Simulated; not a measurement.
**Mg2+ (doublet): PBE, r2SCAN, PBE0, B3LYP, wB97M-V, B2PLYP, RPA-PBE over vertical gaps between states, cc-pVQZ**

Aim: run Mg2+ (doublet) with these functionals over vertical gaps between states, and hold them against the top wave-function level at the same points.

Program: an electronic-structure code, Gaussian basis. Level of theory: cc-pVQZ, all electrons in the functionals, frozen cores in the correlation of double hybrids and RPA. These are calculated values, not measurements.

To be run: PBE, r2SCAN, PBE0, B3LYP, wB97M-V, B2PLYP, RPA-PBE, at charge 1, doublet; charge 1, quartet.

9 further runs of the same task are left out: 1 for a known fault of the program, 3 that didn't finish, 5 set aside as unsound or not needed. Runs told in other sessions of the task aren't counted.

**1. The geometry**

The geometry is a PBE0/def2-TZVP stationary point (not a proven minimum).

2 atoms, charge 1, spin multiplicity 2.

Atoms are counted from 1 here; the program's logs count them from 0.

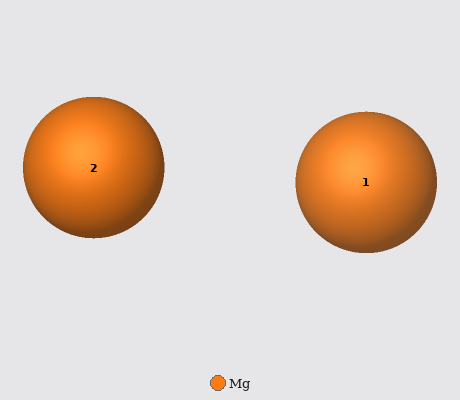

The geometry (magnesium orange); atoms are numbered from 1 in the order of the file.

No dispersion term is added; wB97M-V holds VV10 nonlocal correlation. B3LYP takes the VWN-RPA correlation.

The geometry shown and the zero of energy belong to the point charge 1, doublet. The yardstick, UCCSD(T), and other wave-function levels (R restricted, U unrestricted, valence and pair active spaces) come from earlier runs.

**2. PBE, charge 1, doublet**

Contents of in.yaml:

```yaml
crystal:
  periodic: [false, false, false]
  atoms:
    - {symbol: Mg, position_ang: [0.000000, 0.000000, 0.000000]}
    - {symbol: Mg, position_ang: [0.000000, 0.000000, 3.042000]}
basis:
  gaussian: {orbitals: cc-pVQZ}
total_charge: 1
magnetization: {spin_polarized: true, initial_magnetization: 1}
hamiltonian: {xc: {name: PBE}}
output: {orbitals: {seedname: orbitals}}
```

Command:

```console
> dft run in.yaml --threads 1 --pin off --events-out ev --progress --plain --max-ram 2393MiB
```

The log of the run:

```text
Functional definition: PBE
  name "PBE"
  cite "Perdew, Burke & Ernzerhof, Phys. Rev. Lett. 77, 3865 (1996) doi:10.1103/PhysRevLett.77.3865"
  parent pbe
  parameter kappa = 0.804
  parameter beta = 0.06672455060314922
  exchange = pbe_x(kappa = kappa, mu = beta*pi^2/3)
  correlation = pbe_c(beta = beta)
616 factors; their error is unknown
mean field evaluation 1: about -10875.4383 eV, gradient 5.2e0 eV
mean field evaluation 2: about -10875.5620 eV, gradient 4.0e0 eV
mean field evaluation 4: about -10875.7947 eV, gradient 8.4e-2 eV
mean field evaluation 8: about -10875.7637 eV, gradient 3.4e-3 eV
mean field -10875.76369075 eV, -399.6769437775 hartree, gradient 2.4e-5 eV, S^2 0.764223; 0 other end points of the search recorded, 0 dependent functions left out
reference -10875.76373388 eV, -399.6769453625 hartree; 12, 11 occupied and 106, 107 virtual orbitals, 616 factors
Total energy: -10875.76373388 eV, -399.6769453625 hartree
```

Wall time 3.1 s (1 thread of Intel Xeon at 2.60GHz, shared host).

From the report: ⟨S²⟩ of the determinant 0.764 (pure doublet: 0.75).

**3. PBE, charge 1, quartet**

in.yaml: that of step 2 with these lines changed.

```diff
@@ -8,3 +8,3 @@
 total_charge: 1
-magnetization: {spin_polarized: true, initial_magnetization: 1}
+magnetization: {spin_polarized: true, initial_magnetization: 3}
 hamiltonian: {xc: {name: PBE}}
```

Same command.

The log of the run:

```text
Functional definition: PBE
  name "PBE"
  cite "Perdew, Burke & Ernzerhof, Phys. Rev. Lett. 77, 3865 (1996) doi:10.1103/PhysRevLett.77.3865"
  parent pbe
  parameter kappa = 0.804
  parameter beta = 0.06672455060314922
  exchange = pbe_x(kappa = kappa, mu = beta*pi^2/3)
  correlation = pbe_c(beta = beta)
616 factors; their error is unknown
mean field evaluation 1: about -10872.3018 eV, gradient 3.5e0 eV
mean field evaluation 2: about -10872.3703 eV, gradient 1.5e0 eV
mean field evaluation 4: about -10872.3893 eV, gradient 7.3e-2 eV
mean field evaluation 8: about -10872.3580 eV, gradient 1.6e-3 eV
mean field evaluation 16: about -10872.3580 eV, gradient 5.1e-6 eV
mean field evaluation 32: about -10872.2590 eV, gradient 5.9e-5 eV
mean field -10872.35795659 eV, -399.5517853559 hartree, gradient 4.6e-6 eV, S^2 3.750049; 8 other end points of the search recorded, 0 dependent functions left out
reference -10872.35800610 eV, -399.5517871753 hartree; 13, 10 occupied and 105, 108 virtual orbitals, 616 factors
Total energy: -10872.35800610 eV, -399.5517871753 hartree
```

It took 10 s on 1 thread of Intel Xeon at 2.60GHz, shared host; peak memory 0.28 GiB.

From the report: ⟨S²⟩ of the determinant 3.750 (pure quartet: 3.75).

From charge 1, doublet: +3.406 eV.

**4. r2SCAN, charge 1, doublet**

Contents of in.yaml:

```yaml
crystal:
  periodic: [false, false, false]
  atoms:
    - {symbol: Mg, position_ang: [0.000000, 0.000000, 0.000000]}
    - {symbol: Mg, position_ang: [0.000000, 0.000000, 3.042000]}
basis:
  gaussian: {orbitals: cc-pVQZ}
total_charge: 1
magnetization: {spin_polarized: true, initial_magnetization: 1}
hamiltonian: {xc: {name: r2SCAN}}
output: {forces: true}
```

The command is unchanged.

The log of the run (excerpt; [...] marks lines left out):

```text
Functional definition: r2SCAN
  name "r2SCAN"
  cite "Furness, Kaplan, Ning, Perdew & Sun, J. Phys. Chem. Lett. 11, 8208 (2020) doi:10.1021/acs.jpclett.0c02405"
  cite "Furness, Kaplan, Ning, Perdew & Sun, J. Phys. Chem. Lett. 11, 9248 (2020) doi:10.1021/acs.jpclett.0c03077"
  parent r2scan
[...]
616 factors; their error is unknown
[...]
mean field -10880.88149803 eV, -399.8650197263 hartree, gradient 1.6e-5 eV, S^2 0.797126; 0 other end points of the search recorded, 0 dependent functions left out
[...]
reference -10880.88151736 eV, -399.8650204367 hartree; 12, 11 occupied and 106, 107 virtual orbitals, 616 factors
Total energy: -10880.88151736 eV, -399.8650204367 hartree
Atom 0 at     0.000000     0.000000     0.000000 Å, force     0.000000    -0.000000     0.002589 eV/Å
Atom 1 at     0.000000     0.000000     3.042000 Å, force    -0.000000     0.000000    -0.002589 eV/Å
Dipole moment:    -0.000000     0.000000    -0.000000 e Å
```

Wall time 6 s (1 thread of Intel Xeon at 2.60GHz, shared host).

From the report: ⟨S²⟩ of the determinant 0.797 (pure doublet: 0.75).

**5. r2SCAN, charge 1, quartet**

in.yaml: that of step 4 with these lines changed.

```diff
@@ -8,4 +8,3 @@
 total_charge: 1
-magnetization: {spin_polarized: true, initial_magnetization: 1}
+magnetization: {spin_polarized: true, initial_magnetization: 3}
 hamiltonian: {xc: {name: r2SCAN}}
-output: {forces: true}
```

The command is unchanged.

The log of the run (excerpt; [...] marks lines left out):

```text
Functional definition: r2SCAN
  name "r2SCAN"
  cite "Furness, Kaplan, Ning, Perdew & Sun, J. Phys. Chem. Lett. 11, 8208 (2020) doi:10.1021/acs.jpclett.0c02405"
  cite "Furness, Kaplan, Ning, Perdew & Sun, J. Phys. Chem. Lett. 11, 9248 (2020) doi:10.1021/acs.jpclett.0c03077"
  parent r2scan
[...]
616 factors; their error is unknown
[...]
mean field -10877.83559675 eV, -399.7530849188 hartree, gradient 3.5e-6 eV, S^2 3.750141; 8 other end points of the search recorded, 0 dependent functions left out
reference -10877.83561587 eV, -399.7530856214 hartree; 13, 10 occupied and 105, 108 virtual orbitals, 616 factors
Total energy: -10877.83561587 eV, -399.7530856214 hartree
```

Run time: 17 s. Hardware: 1 thread of Intel Xeon at 2.60GHz, shared host; peak memory 0.33 GiB.

From the report: ⟨S²⟩ of the determinant 3.750 (pure quartet: 3.75).

From charge 1, doublet: +3.046 eV.

**6. PBE0, charge 1, doublet**

in.yaml: that of step 5 with these lines changed.

```diff
@@ -8,3 +8,4 @@
 total_charge: 1
-magnetization: {spin_polarized: true, initial_magnetization: 3}
-hamiltonian: {xc: {name: r2SCAN}}
+magnetization: {spin_polarized: true, initial_magnetization: 1}
+hamiltonian: {xc: {name: PBE0}}
+output: {forces: true, orbitals: {seedname: orbitals}}
```

Same command.

The log of the run (excerpt; [...] marks lines left out):

```text
Functional definition: PBE0
  name "PBE0"
  cite "Adamo & Barone, J. Chem. Phys. 110, 6158 (1999) doi:10.1063/1.478522"
  cite "Perdew, Burke & Ernzerhof, Phys. Rev. Lett. 77, 3865 (1996) doi:10.1103/PhysRevLett.77.3865"
  parent pbe
[...]
640 factors; their error is unknown
[...]
mean field -10876.74505587 eV, -399.7130082805 hartree, gradient 2.7e-5 eV, S^2 0.781722; 0 other end points of the search recorded, 0 dependent functions left out
[...]
reference -10876.74508880 eV, -399.7130094909 hartree; 12, 11 occupied and 106, 107 virtual orbitals, 640 factors
Total energy: -10876.74508880 eV, -399.7130094909 hartree
Atom 0 at     0.000000     0.000000     0.000000 Å, force     0.000000    -0.000000     0.002331 eV/Å
Atom 1 at     0.000000     0.000000     3.042000 Å, force    -0.000000     0.000000    -0.002331 eV/Å
Dipole moment:    -0.000000     0.000000    -0.000000 e Å
```

It took 3.3 s on 1 thread of Intel Xeon at 2.60GHz, shared host.

From the report: ⟨S²⟩ of the determinant 0.782 (pure doublet: 0.75).

The fields below are evaluated on a grid from the run's orbitals.

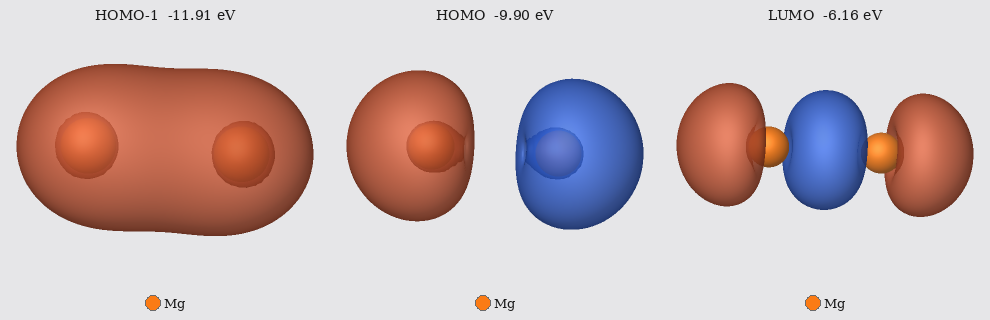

PBE0/cc-pVQZ orbitals (alpha spin) near the gap, drawn at the value that encloses 70 % of each; the two colours are the two signs.

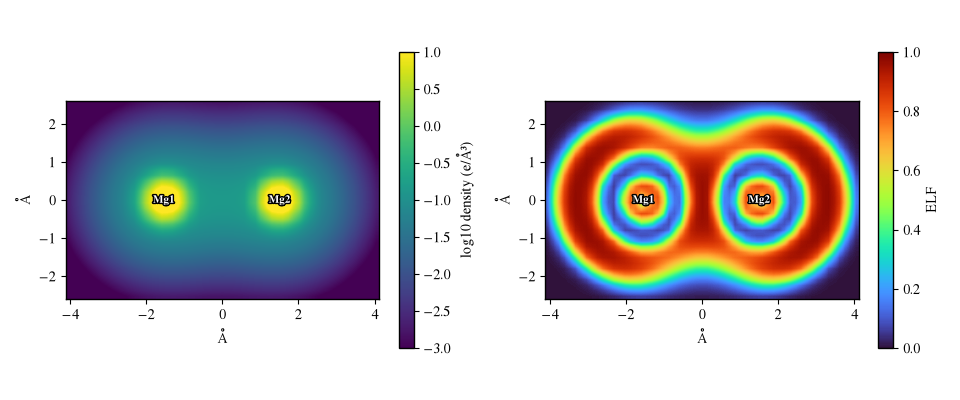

Density (left) and ELF (right) in a plane through or near 2 of the atoms.

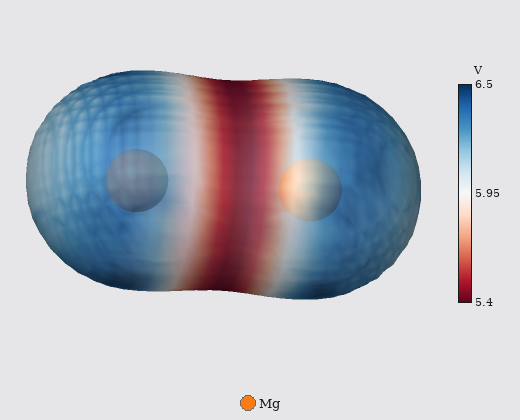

The potential that a unit positive charge feels on the 0.002 e/bohr³ surface, from 5.40 to 6.50 V.

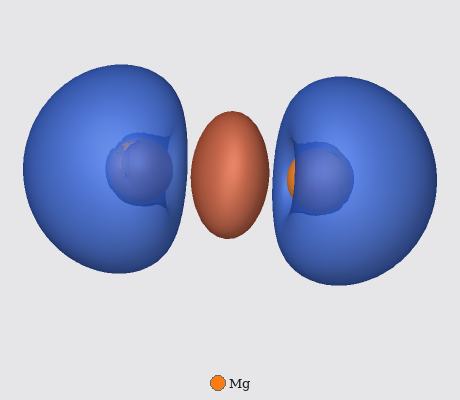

Spin density at ±0.01 e/Å³ (alpha excess blue, beta excess red).

**7. PBE0, charge 1, quartet**

in.yaml: that of step 6 with these lines changed.

```diff
@@ -8,4 +8,4 @@
 total_charge: 1
-magnetization: {spin_polarized: true, initial_magnetization: 1}
+magnetization: {spin_polarized: true, initial_magnetization: 3}
 hamiltonian: {xc: {name: PBE0}}
-output: {forces: true, orbitals: {seedname: orbitals}}
+output: {orbitals: {seedname: orbitals}}
```

Launched as before.

The log of the run (excerpt; [...] marks lines left out):

```text
Functional definition: PBE0
  name "PBE0"
  cite "Adamo & Barone, J. Chem. Phys. 110, 6158 (1999) doi:10.1063/1.478522"
  cite "Perdew, Burke & Ernzerhof, Phys. Rev. Lett. 77, 3865 (1996) doi:10.1103/PhysRevLett.77.3865"
  parent pbe
[...]
640 factors; their error is unknown
[...]
mean field -10873.41862229 eV, -399.5907641014 hartree, gradient 4.3e-6 eV, S^2 3.750041; 9 other end points of the search recorded, 0 dependent functions left out
reference -10873.41865861 eV, -399.5907654360 hartree; 13, 10 occupied and 105, 108 virtual orbitals, 640 factors
Total energy: -10873.41865861 eV, -399.5907654360 hartree
```

Run time: 15 s. Hardware: 1 thread of Intel Xeon at 2.60GHz, shared host; peak memory 0.3 GiB.

From the report: ⟨S²⟩ of the determinant 3.750 (pure quartet: 3.75).

From charge 1, doublet: +3.326 eV.

**8. B3LYP, charge 1, doublet**

Contents of in.yaml:

```yaml
crystal:
  periodic: [false, false, false]
  atoms:
    - {symbol: Mg, position_ang: [0.000000, 0.000000, 0.000000]}
    - {symbol: Mg, position_ang: [0.000000, 0.000000, 3.042000]}
basis:
  gaussian: {orbitals: cc-pVQZ}
total_charge: 1
magnetization: {spin_polarized: true, initial_magnetization: 1}
hamiltonian: {xc: {name: B3LYP}}
```

The command is unchanged.

The log of the run:

```text
Functional definition: B3LYP
  name "B3LYP"
  cite "Stephens, Devlin, Chabalowski & Frisch, J. Phys. Chem. 98, 11623 (1994) doi:10.1021/j100096a001"
  cite "Becke, Phys. Rev. A 38, 3098 (1988) doi:10.1103/PhysRevA.38.3098"
  cite "Lee, Yang & Parr, Phys. Rev. B 37, 785 (1988) doi:10.1103/PhysRevB.37.785"
  cite "Vosko, Wilk & Nusair, Can. J. Phys. 58, 1200 (1980) doi:10.1139/p80-159"
  parameter a0 = 0.2
  parameter ax = 0.72
  parameter ac = 0.81
  exchange = (1 - a0 - ax)*slater_x + ax*b88_x + a0*exact_x
  correlation = (1 - ac)*vwn_rpa_c + ac*lyp_c
616 factors; their error is unknown
mean field evaluation 1: about -10883.3991 eV, gradient 3.7e0 eV
mean field evaluation 2: about -10883.5260 eV, gradient 1.8e0 eV
mean field evaluation 4: about -10883.5689 eV, gradient 7.4e-2 eV
mean field evaluation 8: about -10883.6130 eV, gradient 2.8e-3 eV
mean field -10883.61301986 eV, -399.9654013019 hartree, gradient 2.2e-5 eV, S^2 0.768376; 0 other end points of the search recorded, 0 dependent functions left out
reference -10883.61322257 eV, -399.9654087513 hartree; 12, 11 occupied and 106, 107 virtual orbitals, 616 factors
Total energy: -10883.61322257 eV, -399.9654087513 hartree
```

It took 3.7 s on 1 thread of Intel Xeon at 2.60GHz, shared host.

From the report: ⟨S²⟩ of the determinant 0.768 (pure doublet: 0.75).

[end of part 1 of 2]
